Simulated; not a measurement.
# PbO (Massicot): the dielectric response by several routes, part 2 of 2

Aim: the electronic dielectric constant of PbO (Massicot) by perturbation theory, a sum over states and the RPA step of G0W0.

Linear response on r2SCAN, plane waves, PAW. Known limits of the many-body steps: not at the basis limit; no spin-orbit coupling.

So far. Step 2 (Response to a homogeneous field): One over ε∞ averages 0.16, under the quarter of exact exchange in PBE0, which by this rule of thumb may open the gap too far. Step 3 (Independent-particle spectrum): The sum gives ε∞ = 6.22, 6.31 and 6.73 without local fields.

**3. Independent-particle spectrum (continued)**

Level of this step: independent-particle optics on r2SCAN, plane waves, PAW; PAW set soft_1.

Independent particles, no local fields, Gaussian width 0.2 eV. Table of ε₁ by photon energy:

```tsv
photon energy (eV)	xx	yy	zz
0	6.17	6.26	6.67
2	7.13	7.23	7.98
4	8.25	9.03	8.03
6	3.50	-0.0214	1.02
8	-0.175	0.308	0.372
10	-0.719	-0.367	-0.792
12	0.717	0.137	0.284
14	0.0467	0.271	0.455
16	0.336	0.260	0.270
18	0.891	0.641	0.615
20	0.521	0.557	0.541
22	0.835	0.822	0.867
24	0.537	0.544	0.593
```

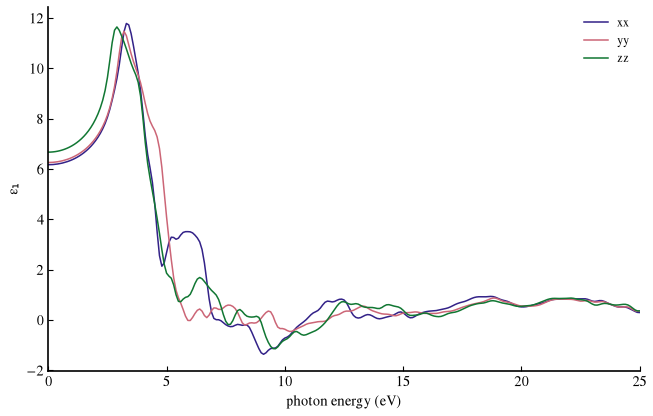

ε₁, plotted against photon energy.

**4. RPA screening from the G0W0 run**

G0W0 replaces the xc potential by the self-energy, built once from these orbitals. Only a window of levels is corrected, while the sums run over the empty bands that the input names. This step takes PAW set soft_1 files.

This step: G0W0 on r2SCAN, plane waves, PAW; PAW set soft_1.

The input, input.yaml:

```yaml
crystal:
  lattice:
    - [5.8931, 0.0, 0.0]
    - [0.0, 5.4904, 0.0]
    - [0.0, 0.0, 4.7528]
  atoms:
    - { symbol: Pb, position: [0.2297, 0.9884, 0.25] }
    - { symbol: Pb, position: [0.7703, 0.0116, 0.75] }
    - { symbol: Pb, position: [0.2297, 0.5116, 0.75] }
    - { symbol: Pb, position: [0.7703, 0.4884, 0.25] }
    - { symbol: O, position: [0.8653, 0.0917, 0.25] }
    - { symbol: O, position: [0.1347, 0.9083, 0.75] }
    - { symbol: O, position: [0.8653, 0.4083, 0.75] }
    - { symbol: O, position: [0.1347, 0.5917, 0.25] }
kpoints:
  mp_grid: { grid: [4, 4, 4] }
hamiltonian:
  xc: r2scan
  pseudopotentials: { kind: paw, paw: { folder: soft_1 } }
scf:
  occupations: { method: fixed }
gw:
  n_empty_bands: 987
  ecut_chi: 200.0
  qp_bands: [v2, c2]
  qp_kpoints: band_edges
  screening: { model: contour_deformation }
```

Launch:

```
> dft run input.yaml --threads 2 --pin off --max-ram 92160MiB --backend cuda --events-out ev --progress --plain --runs-dir out --devices 1 --max-vram 13GiB
```

Numbers of over 12 decimals in the logs are rounded to 6 here.

The log of the run:

```text
GPUs: using 1 of 1 available (devices: 1).
[...]
GPU FFT provider: cuFFT
GPU libraries: cuBLAS 13.8.2, cuFFT 12.4.0, cuSOLVER 12.3.4
Crystal: 8 atoms, lattice volume = 153.779 Å³
Basis set: ecut = 500 eV, 3869 PW (Γ), exchange–correlation on 180×180×144 points (64 copies of the dense FFT grid, shifted against one another)
Bands: 48, of which v1, the nominal top of the filled ones, is band 40 counted from 1 (39 counted from 0)
[...]
1    42     12.9518   -11.3657    -3.6291   -15.3823  0.7839    13.3414    13.3393  root
[...]
26    39      7.6182   -21.5523     2.8080   -18.3067  0.7505     7.1773     7.1805  root
    26    40      7.6182   -21.5523     2.8080   -18.3067  0.7505     7.1773     7.1805  root
    26    41     11.0732   -10.8838    -3.0744   -14.1894  0.8029    11.3050    11.3045  root
    26    42     11.0732   -10.8838    -3.0744   -14.1894  0.8029    11.3050    11.3045  root
[key lines of the parts left out:]
SCF converged after 8 iterations
Free energy (F): -49965.439220 eV
Fermi energy:    8.162667 eV
```

Elapsed: 4.2 min, on 1 × NVIDIA H100 80GB HBM3 (shared by 6 runs) with 2 threads of AMD EPYC 7R13 (Zen 3), shared host; peak memory 6.5 GiB; 7.2 min of CPU time.

This step gave:

| Property | Result |
| --- | --- |
| bands summed | 1027 |
| RPA ε∞ on this mesh (eigenvalues) | 5.274, 5.465, 5.728 |
| plane waves in the screening matrix | 983 |
| G0W0 gap on the mesh | 3.326 eV |
| k of the valence top | 0, 0, 0 |
| k of the conduction bottom | -0.5, -0.5, 0.25 |
| starting gap on the mesh | 2.805 eV |
| least direct G0W0 gap on the computed points | 3.655 eV |

The gap on the mesh goes from 2.80 eV to 3.33 eV, a correction of +0.52 eV. Between the two edge states, bare exchange in place of the xc potential would open the gap by 6.49 eV, and correlation takes back 5.97 eV.

Mean over the mesh in bins of 0.25 1/Å. Table of static inverse dielectric function, diagonal by length of q+G:

```tsv
length of q+G (Å⁻¹)	static inverse dielectric function, diagonal
0.29	0.207
0.76	0.310
1.26	0.454
1.76	0.585
2.50	0.742
3.00	0.819
3.50	0.869
4.00	0.904
4.50	0.929
5.00	0.947
5.75	0.967
6.25	0.976
6.75	0.983
7.19	0.987
```

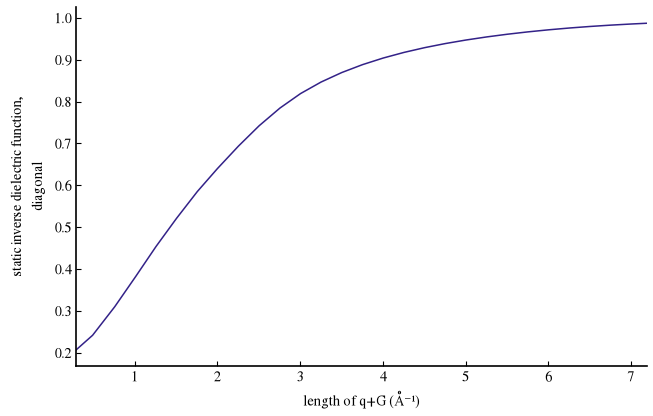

Static inverse dielectric function, diagonal, plotted against length of q+G.

**5. The values together**

Times are wall times on 1 × NVIDIA H100 80GB HBM3 (shared by 6 runs) with 2 threads of AMD EPYC 7R13 (Zen 3), shared host, good to a factor of about two.

```tsv
method	mesh	ε∞, low	middle	high	mean	time
perturbation theory (local fields and xc kernel)	4×4×4 (response on 288 points)	5.81	6.11	6.66	6.19	93 s
sum over states (no local fields)	4×4×6	6.22	6.31	6.73	6.42	62 s
RPA with local fields, on the GW mesh	4×4×4	5.27	5.47	5.73	5.49	4.2 min
```

**6. What came out**

```
perturbation theory (local fields and xc kernel) : 5.81, 6.11, 6.66
sum over states (no local fields)                : 6.22, 6.31, 6.73
RPA with local fields, on the GW mesh            : 5.27, 5.47, 5.73
```

**Reading.** Mean Born effective charge: Pb1 2.92, O5 -2.92 e. Distinct peaks of the ε₂ (xx) stand at 4.5 and 6.7 eV; the one at 4.5 eV is strongest. Distinct peaks of the loss function (xx) stand at 11.0, 15.6 and 20.2 eV; the one at 15.6 eV is strongest. The sum without local fields gives 6.42 in the mean against 6.19 by perturbation theory; local fields lower ε∞ and the xc kernel gives part of it back, though the sum also carries the error of its own mesh. The RPA values on the 4×4×4 mesh average 0.89 times those of perturbation theory (means 5.49 and 6.19). Without the xc kernel RPA should lie a little lower, as the mean does. Ions are clamped, so the lattice part of the static constant is not in these numbers.

[Paths, hosts, dates, memory and timing lines, banners, echoed tables and standing remarks are left out of the program output.]

[Logs are printed without paths, hosts, clocks, repeated set-up lines and the standing remarks that a program may print on its own settings, such as how far it seeks lower states.]

[Runs of the session that timed out or met a known fault of the program may be left out.]

[Cells called generated may have been cut or substituted from an entry of the Crystallography Open Database or the Materials Project.]

[Hosts, paths, dates, database ids (printed as entryN), source tags and the programs' standing remarks are cut or masked in the printed files.]
